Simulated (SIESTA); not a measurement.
## Sc: 7 runs along one coordinate

System: Sc (1 atom in the cell).
Method: Kohn-Sham DFT of a periodic cell, PBE, PseudoDojo 0.4 standard NC, numerical atomic orbitals, no spin polarisation (SIESTA 5.4.2).

The 7 runs differ only in the geometry, by an even scaling of the cell at fixed fractional positions. The structure derives from a Materials Project entry.

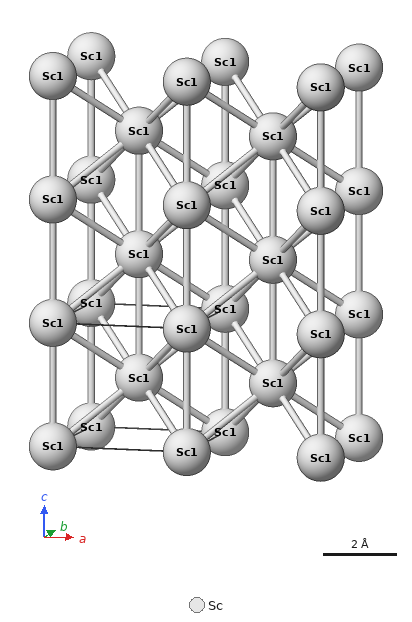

Figure 1. The structure of run 4 (ball-and-stick view of the cell 2 times as large as that of the calculation, set on its symmetry axes, repeated 2 × 1 × 3, seen slightly off an axis; atoms are numbered from 1 in the order of the input).

### Input file of run 4
```
SystemName                      Sc
SystemLabel                     Sc
NumberOfSpecies                 1
NumberOfAtoms                   1
%block ChemicalSpeciesLabel
  1  21 Sc
%endblock ChemicalSpeciesLabel

UseStructFile                   true

%block kgrid.MonkhorstPack
   10   0   0  0.0
    0  10   0  0.0
    0   0  10  0.0
%endblock kgrid.MonkhorstPack
XC.Functional                   GGA
XC.Authors                      PBE
PAO.BasisSize                   DZP
PAO.EnergyShift                 0.002 Ry
Mesh.Cutoff                     800 Ry
OccupationFunction              FD
ElectronicTemperature           0.05 eV
MaxSCFIterations                120
SCF.MustConverge                false
SCF.Mixer.Method                Pulay
SCF.Mixer.Weight                0.25
SCF.Mixer.History               8
SCF.DM.Tolerance                5.0e-05
SCF.H.Tolerance                 1.0e-03 eV
WriteForces                     true
Charge.Mulliken                 end
%block PAO.Basis
  Sc 5
  n=3 0 1
    3.435
  n=4 0 2
    9.500 0.000
  n=3 1 1
    3.937
  n=4 1 1
    9.500
  n=3 2 2
    7.415 0.000
%endblock PAO.Basis
```

### File Sc.STRUCT_IN of run 4
```
  -1.9172054859     1.9172054859     1.7176030000
   1.9172054859    -1.9172054859     1.7176030000
   1.9172054859     1.9172054859    -1.7176030000
1
1  21    0.0000000000     0.0000000000     0.0000000000
```

Command:
```bash
siesta Sc.fdf > Sc.out 2>&1
```

Run 6 differs from it as follows:
```diff
-  -1.9172054859     1.9172054859     1.7176030000
-   1.9172054859    -1.9172054859     1.7176030000
-   1.9172054859     1.9172054859    -1.7176030000
+  -1.9424347671     1.9424347671     1.7402056315
+   1.9424347671    -1.9424347671     1.7402056315
+   1.9424347671     1.9424347671    -1.7402056315
```

### Results, with one run withheld

```csv
run,volume per atom (Å³),"free energy per atom, from the lowest run given (meV)",pressure (GPa)
1,23.738,7.59,2.41
2,24.243,2.02,1.17
3,24.748,0.00,0.08
4,25.253,1.38,−0.95
5,25.758,5.87,−1.88
6,26.264,?,?
7,26.769,23.12,−3.54
```

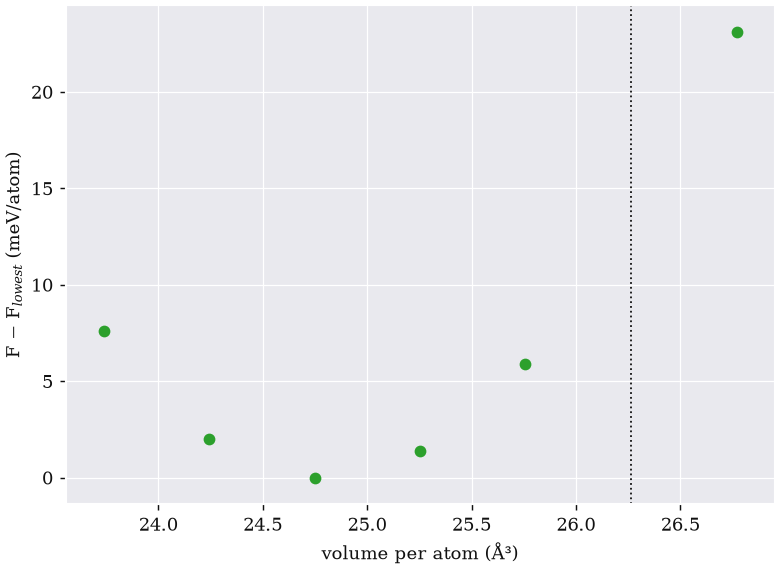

Figure 2. Free energy per atom of the runs given; the dotted line marks run 6.

Fit the runs given and predict run 6.

A cubic polynomial in V^(−2/3) (the Birch–Murnaghan form), fitted to the 6 runs given, misses them by at most 0.03 meV per atom. With x = V^(−2/3) − 0.11680 Å⁻², it reads F = 0.46036 − 1088 x + 6.5851e+05 x² − 2.8728e+06 x³ (meV per atom). At run 6 it gives 13.18 meV per atom, and the run itself gives 13.19. The slope of the fit gives a pressure −dF/dV of −2.75 GPa there, and the run prints −2.75 GPa. The fit has its minimum at 24.787 Å³ per atom, where V d²F/dV² gives 51.8 GPa. Cell shape and fractional positions are held, so this is the stiffness under even scaling; the relaxed bulk modulus wasn't computed.

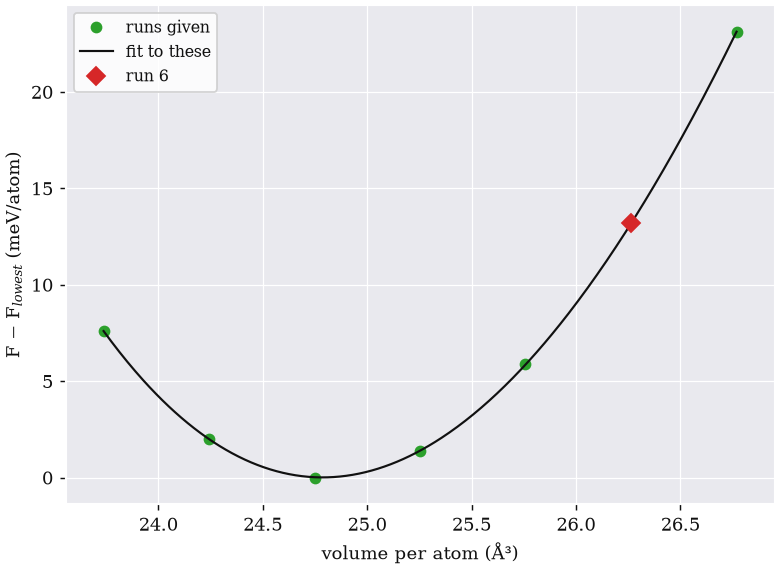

Figure 3. The fit and the withheld run.

### Some lines of the output (run 6)
```
[...]
outcell: Cell volume (Ang**3)        :     26.2636
stepf: Fermi-Dirac step function
siesta: Etot    =     -1316.420286
siesta: FreeEng =     -1316.438953
        iscf     Eharris(eV)        E_KS(eV)     FreeEng(eV)     dDmax    Ef(eV) dHmax(eV)
siesta: E_KS(eV) =            -1316.5857
siesta: E_KS - E_eggbox =     -1316.5857
siesta: Etot    =     -1316.585736
siesta: FreeEng =     -1316.608398
siesta:         Fermi =      -6.015816
siesta: Cell volume =         26.263551 Ang**3
    Orbital volume contribution        =           2.017935 eV
```

Notes: With a small basis of atomic orbitals these values can differ much from converged plane-wave results.

Run times: 7 timed runs behind this (PBE single point) took 32 to 43 s of wall time each (median 38 s), on one thread of Arm Neoverse V1. The hosts were shared with other jobs, which can slow a run.
